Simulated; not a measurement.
# MgNH (triplet): correlated methods under varied settings at distance N1–Mg2 = 1.655 Å

Aim: run MgNH (triplet) at one geometry under a spread of methods and options, and see what each costs and gives.

The runs use an electronic-structure code, Gaussian basis; the settings change from run to run.

29 further runs of the same task are left out: 14 for a known fault of the program, 12 that didn't finish, 3 set aside as unsound or not needed. Runs told in other sessions of the task aren't counted.

## (1) The system

The geometry derives from a PBE0/def2-TZVP stationary point (not a proven minimum). One bond is set to the value named and the two fragments are kept rigid.

3 atoms, charge 0, spin multiplicity 3.

Atoms are counted from 1 here; the program's logs count them from 0.

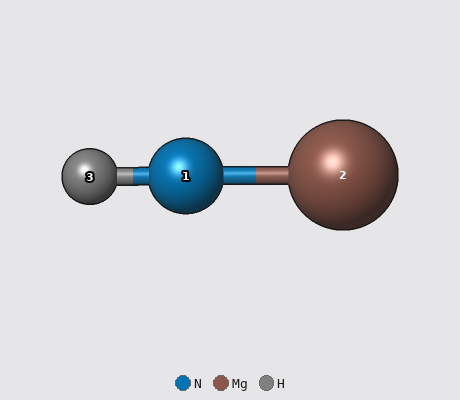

The geometry (nitrogen blue, magnesium brown, hydrogen grey); atoms are numbered from 1 in the order of the file.

## (2) BCCD/def2-SVP

The input, in.yaml:

```yaml
crystal:
  periodic: [false, false, false]
  atoms:
    - {symbol: N, position_ang: [0.000000, 0.000000, 0.214667]}
    - {symbol: Mg, position_ang: [0.000000, 0.000000, -1.440333]}
    - {symbol: H, position_ang: [0.000000, 0.000000, 1.225667]}
basis:
  gaussian: {orbitals: def2-SVP}
magnetization: {spin_polarized: true, initial_magnetization: 2}
hamiltonian: {xc: {name: r2SCAN}}
correlation: {method: bccd, electrons: valence}
```

Started as:

```bash
$ dft run in.yaml --threads 1 --pin off --events-out ev --progress --plain --max-ram 2393MiB
```

The log of the run, shortened:

```text
Functional definition: r2SCAN
  name "r2SCAN"
  cite "Furness, Kaplan, Ning, Perdew & Sun, J. Phys. Chem. Lett. 11, 8208 (2020) doi:10.1021/acs.jpclett.0c02405"
  cite "Furness, Kaplan, Ning, Perdew & Sun, J. Phys. Chem. Lett. 11, 9248 (2020) doi:10.1021/acs.jpclett.0c03077"
  parent r2scan
[...]
344 factors; integrals over basis functions are off by at most 7.4e-4 eV
[...]
mean field -6942.70135664 eV, -255.1395689244 hartree, gradient 4.2e-6 eV, S^2 2.003904; 2 other end points of the search recorded, 0 dependent functions left out
2 core orbitals not correlated: weight in the atoms' cores, before any rotation towards them, 1.000 or more for the frozen orbitals, at most 0.000 for the correlated occupied ones
reference -6923.56837978 eV, -254.4364449939 hartree; 9, 7 occupied and 26, 28 virtual orbitals, 344 factors
second order -4.35625210 eV of doubles, -0.12806011 eV of singles
cycle   1  -4.64411098 eV  change   -1.6e-1 eV  update   5.1e-2
[...]
cycle  11  -4.78211113 eV  change   -5.0e-6 eV  update   8.3e-6
Total energy: -6928.35049092 eV, -254.6121843365 hartree
```

Wall time 3.9 s (1 thread of Arm Neoverse V2, shared host).

From the report: ⟨S²⟩ of the determinant 2.004 (pure triplet: 2.00); correlation -4.7821 eV; largest double amplitude 0.04.

## (3) MP2 on ROHF/cc-pVDZ

The input, in.yaml:

```yaml
crystal:
  periodic: [false, false, false]
  atoms:
    - {symbol: N, position_ang: [0.000000, 0.000000, 0.214667]}
    - {symbol: Mg, position_ang: [0.000000, 0.000000, -1.440333]}
    - {symbol: H, position_ang: [0.000000, 0.000000, 1.225667]}
basis:
  gaussian: {orbitals: cc-pVDZ}
magnetization: {spin_polarized: false, initial_magnetization: 2}
correlation: {method: mp2, electrons: outside_noble_gas}
```

Same command.

The log of the run:

```text
Functional definition: HF
  name "HF"
  cite "Fock, Z. Phys. 61, 126 (1930) doi:10.1007/BF01340294"
  parent pbe
  exchange = exact_x
  correlation = 0
344 factors; integrals over basis functions are off by at most 1.4e-3 eV
mean field evaluation 1: about -6925.1865 eV, gradient 2.1e1 eV
mean field evaluation 2: about -6925.2564 eV, gradient 2.1e1 eV
mean field evaluation 4: about -6926.8771 eV, gradient 2.5e0 eV
mean field evaluation 8: about -6926.9272 eV, gradient 2.3e-1 eV
mean field evaluation 16: about -6926.8131 eV, gradient 4.2e0 eV
mean field -6926.92778785 eV, -254.5599009630 hartree, gradient 1.2e-6 eV, S^2 2.000000; 2 other end points of the search recorded, 0 dependent functions left out
mean field evaluation 32: about -6925.0876 eV, gradient 1.7e1 eV
6 core orbitals not correlated: weight in the atoms' cores, before any rotation towards them, 0.999 or more for the frozen orbitals, at most 0.000 for the correlated occupied ones
reference -6926.92778785 eV, -254.5599009630 hartree; 5, 3 occupied and 26, 28 virtual orbitals, 344 factors
second order -4.07520684 eV of doubles, -0.06335005 eV of singles
Total energy: -6931.06634474 eV, -254.7119901238 hartree
```

Wall time 0.27 s (1 thread of Arm Neoverse V2, shared host).

## (4) BCCD(T) on UHF/6-31G*

The input, in.yaml:

```yaml
crystal:
  periodic: [false, false, false]
  atoms:
    - {symbol: N, position_ang: [0.000000, 0.000000, 0.214667]}
    - {symbol: Mg, position_ang: [0.000000, 0.000000, -1.440333]}
    - {symbol: H, position_ang: [0.000000, 0.000000, 1.225667]}
basis:
  gaussian: {orbitals: "6-31G*"}
magnetization: {spin_polarized: true, initial_magnetization: 2}
correlation: {method: bccd_t, electrons: valence}
```

Same command.

The log of the run, shortened:

```text
Functional definition: HF
  name "HF"
  cite "Fock, Z. Phys. 61, 126 (1930) doi:10.1007/BF01340294"
  parent pbe
[...]
306 factors; integrals over basis functions are off by at most 6.1e-4 eV
[...]
mean field -6926.45162754 eV, -254.5424023945 hartree, gradient 1.3e-6 eV, S^2 2.006524; 5 other end points of the search recorded, 0 dependent functions left out
determinant -6926.45162754 eV, -254.5424023945 hartree, with singles and doubles -6931.01859357 eV, -254.7102353005 hartree
determinant -6923.73639637 eV, -254.4426194893 hartree, with singles and doubles -6928.21524219 eV, -254.6072140376 hartree
determinant -6923.00138422 eV, -254.4156082911 hartree, with singles and doubles -6927.61812259 eV, -254.5852702970 hartree
2 core orbitals not correlated: weight in the atoms' cores, before any rotation towards them, 1.000 or more for the frozen orbitals, at most 0.000 for the correlated occupied ones
reference -6926.45162754 eV, -254.5424023945 hartree; 9, 7 occupied and 25, 27 virtual orbitals, 306 factors
second order -4.10927835 eV of doubles, -0.00000000 eV of singles
cycle   1  -4.55788111 eV  change    9.1e-3 eV  update   5.6e-3
[...]
cycle   8  -4.55937492 eV  change   -2.6e-6 eV  update   7.7e-6
perturbative correction -0.10131260 eV, -0.0037231692 hartree
Total energy: -6931.11231506 eV, -254.7136795016 hartree
```

Run time: 1.6 s. Hardware: 1 thread of Arm Neoverse V2, shared host.

From the report: ⟨S²⟩ of the determinant 2.007 (pure triplet: 2.00); correlation -4.6607 eV; largest double amplitude 0.04.

## (5) CCSDT(Q)/B on UHF/6-31G

in.yaml: that of step 4 with these lines changed.

```diff
@@ -7,4 +7,5 @@
 basis:
-  gaussian: {orbitals: "6-31G*"}
+  gaussian: {orbitals: 6-31G}
 magnetization: {spin_polarized: true, initial_magnetization: 2}
-correlation: {method: bccd_t, electrons: valence}
+correlation: {method: ccsdt_q_b, electrons: outside_noble_gas}
+output: {forces: true}
```

Same command.

The log of the run, shortened:

```text
Functional definition: HF
  name "HF"
  cite "Fock, Z. Phys. 61, 126 (1930) doi:10.1007/BF01340294"
  parent pbe
[...]
504 factors; integrals over basis functions are off by at most 1.2e-7 eV
[...]
mean field -6926.09675587 eV, -254.5293611013 hartree, gradient 4.9e-6 eV, S^2 2.004667; 4 other end points of the search recorded, 0 dependent functions left out
determinant -6926.09675587 eV, -254.5293611013 hartree, with singles and doubles -6928.84859874 eV, -254.6304894615 hartree
determinant -6923.43865941 eV, -254.4316778582 hartree, with singles and doubles -6926.16974669 eV, -254.5320434643 hartree
6 core orbitals not correlated: weight in the atoms' cores, before any rotation towards them, 0.999 or more for the frozen orbitals, at most 0.000 for the correlated occupied ones
reference -6926.09675587 eV, -254.5293611013 hartree; 5, 3 occupied and 13, 15 virtual orbitals, 504 factors
second order -2.41099151 eV of doubles, -0.00000000 eV of singles
cycle   1  -2.59235759 eV  change   -1.8e-1 eV  update   6.0e-2
[...]
cycle  18  -2.80946667 eV  change    2.4e-7 eV  update   8.8e-7
perturbative correction -0.00678111 eV, -0.0002492013 hartree
[...]
Total energy: -6928.91300366 eV, -254.6328562985 hartree
Atom 0 at     0.000000     0.000000     0.214667 Å, force    -0.000000    -0.000000     6.997465 eV/Å
Atom 1 at     0.000000     0.000000    -1.440333 Å, force    -0.000000     0.000000    -7.391872 eV/Å
Atom 2 at     0.000000     0.000000     1.225667 Å, force     0.000000    -0.000000     0.394407 eV/Å
Dipole moment:     0.000000    -0.000000     0.044390 e Å
```

Wall time 9 s (1 thread of Arm Neoverse V2, shared host).

From the report: ⟨S²⟩ of the determinant 2.005 (pure triplet: 2.00); correlation -2.8162 eV; T1 0.021; largest double amplitude 0.05.

## (6) CCSDT(Q)/B on UHF/def2-mTZVP

in.yaml: that of step 5 with these lines changed.

```diff
@@ -7,3 +7,3 @@
 basis:
-  gaussian: {orbitals: 6-31G}
+  gaussian: {orbitals: def2-mTZVP}
 magnetization: {spin_polarized: true, initial_magnetization: 2}
```

Same command.

The log of the run, shortened:

```text
Functional definition: HF
  name "HF"
  cite "Fock, Z. Phys. 61, 126 (1930) doi:10.1007/BF01340294"
  parent pbe
[...]
588 factors; integrals over basis functions are off by at most 1.7e-7 eV
[...]
mean field -6927.01274788 eV, -254.5630231867 hartree, gradient 3.7e-6 eV, S^2 2.006299; 4 other end points of the search recorded, 0 dependent functions left out
determinant -6927.01274788 eV, -254.5630231867 hartree, with singles and doubles -6931.50792646 eV, -254.7282179525 hartree
determinant -6924.60703741 eV, -254.4746149576 hartree, with singles and doubles -6928.60402782 eV, -254.6215016460 hartree
6 core orbitals not correlated: weight in the atoms' cores, before any rotation towards them, 0.999 or more for the frozen orbitals, at most 0.000 for the correlated occupied ones
reference -6927.01274788 eV, -254.5630231867 hartree; 5, 3 occupied and 25, 27 virtual orbitals, 588 factors
second order -4.08530144 eV of doubles, -0.00000000 eV of singles
cycle   1  -4.35101392 eV  change   -2.7e-1 eV  update   4.9e-2
[...]
cycle  15  -4.60807441 eV  change    6.9e-7 eV  update   7.3e-7
perturbative correction -0.00689853 eV, -0.0002535165 hartree
[...]
Total energy: -6931.62772082 eV, -254.7326203142 hartree
Atom 0 at     0.000000     0.000000     0.214667 Å, force    -0.000000    -0.000000     6.691073 eV/Å
Atom 1 at     0.000000     0.000000    -1.440333 Å, force    -0.000000     0.000000    -7.009170 eV/Å
Atom 2 at     0.000000     0.000000     1.225667 Å, force    -0.000000     0.000000     0.318097 eV/Å
Dipole moment:     0.000000     0.000000    -0.351055 e Å
```

It took 34 s on 1 thread of Arm Neoverse V2, shared host; peak memory 0.56 GiB.

From the report: ⟨S²⟩ of the determinant 2.006 (pure triplet: 2.00); correlation -4.6150 eV; T1 0.011; largest double amplitude 0.05.

## (7) All runs side by side

Where basis and cores are those of an earlier FCI/6-31G run (-6928.9126 eV), and the records show the same count of frozen orbitals and kind of state, the miss against it is given; a blank cell means that this couldn't be shown.

```tsv
level	correlated	functions	energy (eV)	from FCI (meV)	time
BCCD/def2-SVP (on r2SCAN orbitals)	valence	37	-6928.3505		3.9 s
MP2 on ROHF/cc-pVDZ	outside noble gas	37	-6931.0663		0.27 s
BCCD(T) on UHF/6-31G*	valence	36	-6931.1123		1.6 s
CCSDT(Q)/B on UHF/6-31G	outside noble gas	24	-6928.9130	-0.4	9 s
CCSDT(Q)/B on UHF/def2-mTZVP	outside noble gas	36	-6931.6277		34 s
```

## (8) Results

```
quantity                               value
    runs                                   5
quickest         MP2 on ROHF/cc-pVDZ, 0.27 s
 slowest  CCSDT(Q)/B on UHF/def2-mTZVP, 34 s
```

**Reading.** Total energies in different bases, with other cores or another treatment of relativity can't be set against each other. CCSDT(Q)/B on UHF/def2-mTZVP took 126 times as long as MP2 on ROHF/cc-pVDZ; the jobs differ in more than the method.
